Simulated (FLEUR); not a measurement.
# Collinear magnetic orders of CrSe2 with FLEUR, part 3 of 3

A self-consistent run ends on one state, which hangs on the start. Several orders of CrSe2 are started in FLEUR and their energies compared.

FLEUR MaX-R8.1; LDA (VWN) with U = 4.4 eV, J = 0.9 eV on Cr d; all-electron FLAPW, Dirac cores, scalar-relativistic bands.

So far, largest spin moment in the muffin-tin sphere (μB): step 2 (run 1 (ferro +)) 2.90; step 3 (run 2 (antiferro q=(0,1/2,1/2) +-)) 2.82; step 4 (run 3 (antiferro q=(0,0,1/2) +-)) 2.92.

### Step 5. An attempt with other settings

An input with a fault is tried, to see how the program answers.

File inp.xml:

```
<?xml version="1.0" encoding="UTF-8" standalone="no"?>
<fleurInput fleurInputVersion="0.39">
   <comment>
      CrSe2
   </comment>
   <calculationSetup>
      <cutoffs Kmax="3.6" Gmax="10.8" GmaxXC="10.8" numbands="0"/>
      <scfLoop itmax="50" minDistance="0.0001" maxIterBroyd="15" imix="Anderson" alpha="0.05" precondParam="0.0" spinf="2.0" sdNocoIR="T"/>
      <coreElectrons ctail="T" frcor="F" kcrel="0" coretail_lmax="0"/>
      <xcFunctional name="vwn" relativisticCorrections="F"/>
      <magnetism jspins="2" fixed_moment="40.0"/>
      <soc l_soc="F" theta="0.0" phi="0.0" spav="F"/>
      <expertModes spex="0" secvar="F"/>
      <geometryOptimization l_f="F" forcealpha="1.0" forcemix="BFGS" epsdisp="0.00001" epsforce="0.00001"/>
      <ldaU l_linMix="F" mixParam="0.05" spinf="1.0"/>
   </calculationSetup>
   <cell>
      <bzIntegration valenceElectrons="46.0" mode="hist" fermiSmearingEnergy="0.00110248">
         <kPointListSelection listName="default-1"/>
         <xi:include xmlns:xi="http://www.w3.org/2001/XInclude" href="kpts.xml"> </xi:include>
      </bzIntegration>
      <xi:include xmlns:xi="http://www.w3.org/2001/XInclude" href="sym.xml"> </xi:include>
      <bulkLattice scale="1.0">
         <bravaisMatrix>
            <row-1>    6.6670781183330181     0.0000000000188973     0.0000000000000000</row-1>
            <row-2>   -3.3335390591665091     5.7738590194852479     0.0000000000000000</row-2>
            <row-3>    0.0000000000000000     0.0000000000000000    10.9094396806507401</row-3>
         </bravaisMatrix>
      </bulkLattice>
   </cell>
   <atomSpecies>
      <species name="Chromium (3.000" element="Cr" atomicNumber="24">
         <mtSphere radius="2.29" gridPoints="757" logIncrement="0.016"/>
         <atomicCutoffs lmax="8" lnonsphr="6"/>
         <electronConfig flipSpins="F">
            <coreConfig>(1s1/2) (2s1/2) (2p1/2) (2p3/2)</coreConfig>
            <valenceConfig>(3s1/2) (3p1/2) (3p3/2) (4s1/2) (3d3/2) (3d5/2)</valenceConfig>
            <stateOccupation state="(4s1/2)" spinUp="0.5" spinDown="0.5"/>
            <stateOccupation state="(3d3/2)" spinUp="1.0" spinDown="1.0"/>
            <stateOccupation state="(3d5/2)" spinUp="3.0" spinDown="0.0"/>
         </electronConfig>
         <energyParameters s="4" p="4" d="3" f="4"/>
         <ldaU l="2" U="4.4" J="0.9" l_amf="F"/>
         <lo type="SCLO" l="0" n="3" eDeriv="0"/>
         <lo type="SCLO" l="1" n="3" eDeriv="0"/>
      </species>
      <species name="Selenium (Se)" element="Se" atomicNumber="34">
         <mtSphere radius="2.29" gridPoints="757" logIncrement="0.016"/>
         <atomicCutoffs lmax="8" lnonsphr="6"/>
         <electronConfig flipSpins="F">
            <coreConfig>(1s1/2) (2s1/2) (2p1/2) (2p3/2) (3s1/2) (3p1/2) (3p3/2)</coreConfig>
            <valenceConfig>(4s1/2) (3d3/2) (3d5/2) (4p1/2) (4p3/2)</valenceConfig>
            <stateOccupation state="(4p1/2)" spinUp="0.666667" spinDown="0.666667"/>
            <stateOccupation state="(4p3/2)" spinUp="1.333333" spinDown="1.333333"/>
         </electronConfig>
         <energyParameters s="4" p="4" d="3" f="4"/>
      </species>
   </atomSpecies>
   <atomGroups>
      <atomGroup species="Chromium (3.000">
         <relPos label="                   1">.0000000000 .0000000000 .0000000000</relPos>
         <force calculate="T" relaxXYZ="TTT"/>
      </atomGroup>
      <atomGroup species="Selenium (Se)">
         <relPos label="                   2">-1.000/3.000 1.000/3.000 -.2471489900</relPos>
         <relPos label="                   3">1.000/3.000 -1.000/3.000 .2471489900</relPos>
         <force calculate="T" relaxXYZ="TTT"/>
      </atomGroup>
   </atomGroups>
   <output dos="F" band="F" slice="F">
      <bandDOS minEnergy="-.5*Htr" maxEnergy="0.5*Htr" sigma="0.015" storeEVData="T"/>
      <plotting iplot="0" polar="F">
         <plot TwoD="T" vec1="  1.0  0.0  0.0" vec2="  0.0  1.0  0.0" vec3="  0.0  0.0  1.0" zero="  0.0  0.0  0.0" file="plot"/>
      </plotting>
      <moessbauerParams electricFieldGradient="F" isomerShift="F" coreHyperfine="F" valenceHyperfine="F"/>
   </output>
</fleurInput>
```

File crystal.txt:

```
CrSe2
&input film=F cartesian=F /
3.52806580358  0.00000000001  0.00000000000
-1.76403290179  3.05539461212  0.00000000000
0.00000000000  0.00000000000  5.77302686280
1.8897261246
1.0 1.0 1.0

3
24 0.00000000000  0.00000000000  0.00000000000 : 3.000
34 0.66666666667  0.33333333333  0.75285101000
34 0.33333333333  0.66666666667  0.24714899000

&kpt div1=8 div2=8 div3=4 gamma=T /
```

Started as:

```
OMP_NUM_THREADS=1 inpgen -f crystal.txt > inpgen.log  # inp.xml is then edited as shown
OMP_NUM_THREADS=1 mpirun -n 4 fleur_MPI > fleur.log
```

The program printed:

```text
[banner, memory and clock lines left out]
Welcome to FLEUR        (www.flapw.de)
      MaX-Release 8.1          (www.max-centre.eu)

 ========== k-point set info ==========
 Selected k-point list: default-1
 k-point list type: mesh
 0 x 0 x 0
 Number of k points: 36

 [... set-up left out ...]
 no density matrix found ... skipping LDA+U
**************FLEUR-Error*****************
Error message: Not enough wavefunctions
Error occurred in subroutine: fermie
Error from PE:0/4
*****************************************

Memory (rank 0): 0.052 GB (peak 0.052 GB)
```

It took 3.6 s on 4 MPI ranks of Intel Xeon 6975P-C (Granite Rapids), shared host; peak memory 0.2 GiB.

The input passed the program's checks, and the first cycle failed.

The program's message: “Not enough wavefunctions”

The fault in the input: a fixed moment that the cell can't hold.

The target is far beyond the moments that this cell's electrons form.

### Step 6. Energies of the orders

Free energies are divided by the number of seeded atoms, so that cells of unlike size compare. Wavevectors q in the names are fractions of the primitive cell's reciprocal vectors.

Orders:

| start | final state | typed order kept | energy over the lowest (meV a seeded atom) | largest sphere moment (μB) | net moment (μB a primitive cell) | mesh matched | CPU time (s) |
| --- | --- | --- | --- | --- | --- | --- | --- |
| ferro + | ferromagnetic, with opposed induced moments | yes | 0 | 2.896 | 2.626 | yes | 70.22 |
| antiferro q=(0,1/2,1/2) +- | antiferromagnetic | yes | 66.3 | 2.822 | 0 | no | 579 |
| antiferro q=(0,0,1/2) +- | antiferromagnetic | yes | 10.17 | 2.92 | 0 | yes | 163.2 |

### Step 7. Spin–orbit coupling, moments along [001]

Spin–orbit coupling ties the spins to the lattice and lets orbital moments form.

A new self-consistent run of the start ferro +, with the moments along z. The k list default-1 (kpts.xml, not shown) is a Γ-centred 8×8×4 mesh.

File inp.xml:

```
<?xml version="1.0" encoding="UTF-8" standalone="no"?>
<fleurInput fleurInputVersion="0.39">
   <comment>
      CrSe2
   </comment>
   <calculationSetup>
      <cutoffs Kmax="3.6" Gmax="10.8" GmaxXC="10.8" numbands="106"/>
      <scfLoop itmax="130" minDistance="0.0001" maxIterBroyd="15" imix="Anderson" alpha="0.05" precondParam="0.0" spinf="2.0" sdNocoIR="T"/>
      <coreElectrons ctail="T" frcor="F" kcrel="0" coretail_lmax="0"/>
      <xcFunctional name="vwn" relativisticCorrections="F"/>
      <magnetism jspins="2"/>
      <soc l_soc="T" theta="0.0" phi="0.0" spav="F"/>
      <expertModes spex="0" secvar="F"/>
      <geometryOptimization l_f="F" forcealpha="1.0" forcemix="BFGS" epsdisp="0.00001" epsforce="0.00001"/>
      <ldaU l_linMix="F" mixParam="0.05" spinf="1.0"/>
   </calculationSetup>
   <cell>
      <bzIntegration valenceElectrons="46.0" mode="hist" fermiSmearingEnergy="0.00110248">
         <kPointListSelection listName="default-1"/>
         <xi:include xmlns:xi="http://www.w3.org/2001/XInclude" href="kpts.xml"> </xi:include>
      </bzIntegration>
      <xi:include xmlns:xi="http://www.w3.org/2001/XInclude" href="sym.xml"> </xi:include>
      <bulkLattice scale="1.0">
         <bravaisMatrix>
            <row-1>    6.6670781183330181     0.0000000000188973     0.0000000000000000</row-1>
            <row-2>   -3.3335390591665091     5.7738590194852479     0.0000000000000000</row-2>
            <row-3>    0.0000000000000000     0.0000000000000000    10.9094396806507401</row-3>
         </bravaisMatrix>
      </bulkLattice>
   </cell>
   <atomSpecies>
      <species name="Chromium (3.000" element="Cr" atomicNumber="24">
         <mtSphere radius="2.29" gridPoints="757" logIncrement="0.016"/>
         <atomicCutoffs lmax="8" lnonsphr="6"/>
         <electronConfig flipSpins="F">
            <coreConfig>(1s1/2) (2s1/2) (2p1/2) (2p3/2)</coreConfig>
            <valenceConfig>(3s1/2) (3p1/2) (3p3/2) (4s1/2) (3d3/2) (3d5/2)</valenceConfig>
            <stateOccupation state="(4s1/2)" spinUp="0.5" spinDown="0.5"/>
            <stateOccupation state="(3d3/2)" spinUp="1.0" spinDown="1.0"/>
            <stateOccupation state="(3d5/2)" spinUp="3.0" spinDown="0.0"/>
         </electronConfig>
         <energyParameters s="4" p="4" d="3" f="4"/>
         <ldaU l="2" U="4.4" J="0.9" l_amf="F"/>
         <lo type="SCLO" l="0" n="3" eDeriv="0"/>
         <lo type="SCLO" l="1" n="3" eDeriv="0"/>
      </species>
      <species name="Selenium (Se)" element="Se" atomicNumber="34">
         <mtSphere radius="2.29" gridPoints="757" logIncrement="0.016"/>
         <atomicCutoffs lmax="8" lnonsphr="6"/>
         <electronConfig flipSpins="F">
            <coreConfig>(1s1/2) (2s1/2) (2p1/2) (2p3/2) (3s1/2) (3p1/2) (3p3/2)</coreConfig>
            <valenceConfig>(4s1/2) (3d3/2) (3d5/2) (4p1/2) (4p3/2)</valenceConfig>
            <stateOccupation state="(4p1/2)" spinUp="0.666667" spinDown="0.666667"/>
            <stateOccupation state="(4p3/2)" spinUp="1.333333" spinDown="1.333333"/>
         </electronConfig>
         <energyParameters s="4" p="4" d="3" f="4"/>
      </species>
   </atomSpecies>
   <atomGroups>
      <atomGroup species="Chromium (3.000">
         <relPos label="                   1">.0000000000 .0000000000 .0000000000</relPos>
         <force calculate="T" relaxXYZ="TTT"/>
      </atomGroup>
      <atomGroup species="Selenium (Se)">
         <relPos label="                   2">-1.000/3.000 1.000/3.000 -.2471489900</relPos>
         <relPos label="                   3">1.000/3.000 -1.000/3.000 .2471489900</relPos>
         <force calculate="T" relaxXYZ="TTT"/>
      </atomGroup>
   </atomGroups>
   <output dos="F" band="F" slice="F">
      <bandDOS minEnergy="-.5*Htr" maxEnergy="0.5*Htr" sigma="0.015" storeEVData="T"/>
      <plotting iplot="0" polar="F">
         <plot TwoD="T" vec1="  1.0  0.0  0.0" vec2="  0.0  1.0  0.0" vec3="  0.0  0.0  1.0" zero="  0.0  0.0  0.0" file="plot"/>
      </plotting>
      <moessbauerParams electricFieldGradient="F" isomerShift="F" coreHyperfine="F" valenceHyperfine="F"/>
   </output>
</fleurInput>
```

File crystal.txt:

```
CrSe2
&input film=F cartesian=F /
3.52806580358  0.00000000001  0.00000000000
-1.76403290179  3.05539461212  0.00000000000
0.00000000000  0.00000000000  5.77302686280
1.8897261246
1.0 1.0 1.0

3
24 0.00000000000  0.00000000000  0.00000000000 : 3.000
34 0.66666666667  0.33333333333  0.75285101000
34 0.33333333333  0.66666666667  0.24714899000

&soc 0.0000000 0.0000000 /
&kpt div1=8 div2=8 div3=4 gamma=T /
```

The program printed:

```text
[banner, memory and clock lines left out]
Welcome to FLEUR        (www.flapw.de)
      MaX-Release 8.1          (www.max-centre.eu)

 ========== k-point set info ==========
 Selected k-point list: default-1
 k-point list type: mesh
 0 x 0 x 0
 Number of k points: 48

 [... set-up left out ...]
 no density matrix found ... skipping LDA+U
 Complex matrix made real
 Complex matrix made real
 Reset of history
 Iteration:     1   Distance:      23.30998791 me/bohr^3
 Iteration:     2   Distance:      19.57049360 me/bohr^3
 Iteration:     3   Distance:      11.69547361 me/bohr^3
 Iteration:     4   Distance:       9.80420390 me/bohr^3
 Iteration:     5   Distance:       8.08565549 me/bohr^3
 Iteration:     6   Distance:       3.01633527 me/bohr^3
 Iteration:     7   Distance:       2.67777079 me/bohr^3
 Iteration:     8   Distance:       1.45135342 me/bohr^3
 Iteration:     9   Distance:       0.80020298 me/bohr^3
 Iteration:    10   Distance:       0.50253909 me/bohr^3
 Iteration:    11   Distance:       0.24319177 me/bohr^3
 Iteration:    12   Distance:       0.28244743 me/bohr^3
 Iteration:    13   Distance:       0.04395874 me/bohr^3
 Iteration:    14   Distance:       0.01992521 me/bohr^3
[... lines left out ...]
 Iteration:    18   Distance:       0.00599437 me/bohr^3
 Iteration:    19   Distance:       0.00488097 me/bohr^3
 Iteration:    20   Distance:       0.00154332 me/bohr^3
 Iteration:    21   Distance:       0.00036890 me/bohr^3
 Iteration:    22   Distance:       0.00039790 me/bohr^3
 Iteration:    23   Distance:       0.00016942 me/bohr^3
 Iteration:    24   Distance:       0.00003438 me/bohr^3

 ********************************************************************
 Run finished successfully
 Stop message:
   all done
 ********************************************************************

--- out.xml (last complete iteration) ---
<iteration numberForCurrentRun="   24" overallNumber="   24">
         [... left out ...]
         <bandgap value="0.0150930533" units="eV"/>
         <sumValenceSingleParticleEnergies value="-42.9346367520" units="Htr"/>
         <FermiEnergy value="0.1987383786" units="Htr"/>
         [... left out ...]
         <magneticMomentsInMTSpheres units="muBohr">
            <globalMagMoment atomType="1" vec="0.00000   0.00000   2.89698"/>
            <globalMagMoment atomType="2" vec="0.00000   0.00000  -0.18218"/>
         </magneticMomentsInMTSpheres>
         <orbitalMomentsInMTSpheres units="muBohr">
            <globalMagMoment atomType="1" vec="0.00000   0.00000  -0.01469"/>
            <globalMagMoment atomType="2" vec="0.00000   0.00000   0.00190"/>
         </orbitalMomentsInMTSpheres>
         [... left out ...]
         <totalEnergy value="    -5903.0044324487" units="Htr">
            <sumOfEigenvalues value="    -3419.8102784296">
               <coreElectrons value="-3376.8756416776"/>
               <valenceElectrons value="-42.9346367520"/>
            </sumOfEigenvalues>
         [... left out ...]
            <freeEnergy value="-5903.0045431324"/>
            <extrapolationTo0K value="-5903.0044877906"/>
         </totalEnergy>
         [... left out ...]
         <ldaUDensityMatrixConvergence>
            <distance spin="1" distance="0.000001"/>
            <distance spin="2" distance="0.000002"/>
         </ldaUDensityMatrixConvergence>
         <densityConvergence units="me/bohr^3">
            <chargeDensity spin="1" distance="0.0000188696"/>
            <chargeDensity spin="2" distance="0.0000196688"/>
            <overallChargeDensity distance="0.0000343788"/>
            <spinDensity distance="0.0000174340"/>
         </densityConvergence>
      </iteration>
```

Elapsed: 69 s, on 4 MPI ranks; peak memory 0.4 GiB.

Spin moment in the muffin-tin sphere by atom:

| atom | spin moment in the muffin-tin sphere (μB) |
| --- | --- |
| Cr1 | 2.90 |
| Se2 | -0.18 |
| Se3 | -0.18 |

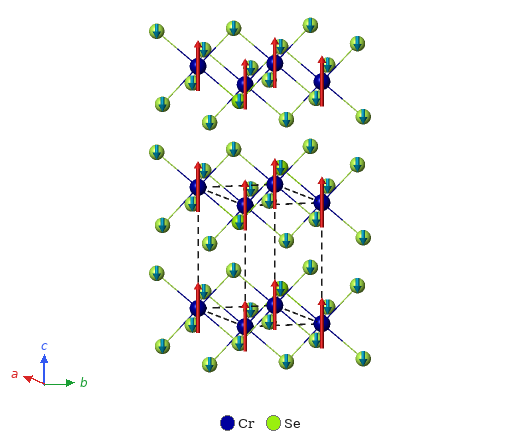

Spin moment in the muffin-tin sphere as arrows, the longest 2.90 μB. Up and down stand for the sign. Arrows give size and sign along the axis of quantisation, drawn up and down the page. Each arrow also spans its atom, so small moments look longer than they are. The two directions have two colours. 1×1×2 cells are drawn. Some periodic images of atoms are drawn too.

Read from the output:

- free energy: -160628.9366 eV
- program's band gap on this mesh (in a metal only a level spacing): 0.01509 eV
- magnetization: 2.619 μB
- final state: ferromagnetic, with opposed induced moments
- orbital moment along the spin: -0.01469 μB

Orbital moment in the sphere, along the spin axis by atom:

| atom | orbital moment in the sphere, along the spin axis (μB) |
| --- | --- |
| Cr1 | -0.0147 |
| Se2 | 0.0019 |
| Se3 | 0.0019 |

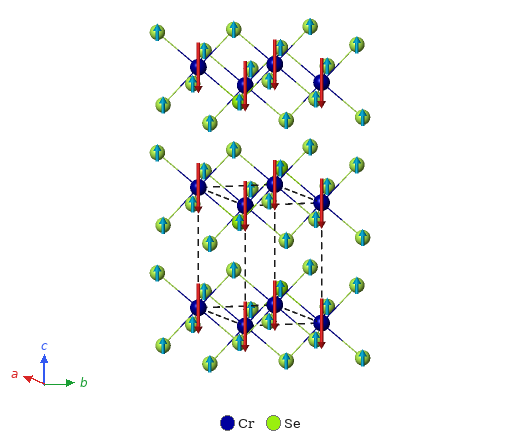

Orbital moment in the sphere, along the spin axis as arrows, the longest 0.0147 μB. Up and down stand for the sign. Arrows give size and sign along the axis of quantisation, drawn up and down the page. Each arrow also spans its atom, so small moments look longer than they are. The two directions have two colours. 1×1×2 cells are drawn. Some periodic images of atoms are drawn too.

### Step 8. Outcome

| Quantity | Value |
| --- | --- |
| lowest state found | ferromagnetic (typed ferro +) |
| largest site spin moment | 2.90 μB |
| next finished state | antiferromagnetic, 10.2 meV a seeded atom higher |
| orbital moment on the atom of largest spin, along its spin (spin–orbit run) | -0.0147 μB |

**Reading.** The lowest state found is ferromagnetic, reached from the start ferro +, with moments up to 2.90 μB. The next finished state costs 10 meV a seeded atom. The k meshes of the cells are not all equivalent, which blurs small differences. On the atom of largest spin the orbital moment is almost quenched. Only 3 starts were tried; other patterns of signs, canted and longer-period orders were not.

[Logs and program files are shortened in this print: banners, set-up blocks, solver, clock and traceback lines can be left out without a mark of their own.]

[Logs are printed without paths, hosts, clocks, repeated set-up lines and the standing remarks that a program may print on its own settings, such as how far it seeks lower states.]

[Hosts, paths, dates, database ids (printed as entryN), source tags and the programs' standing remarks are cut or masked in the printed files.]

[Where a cell is said to come from a database of computed structures, the database is the Materials Project.]
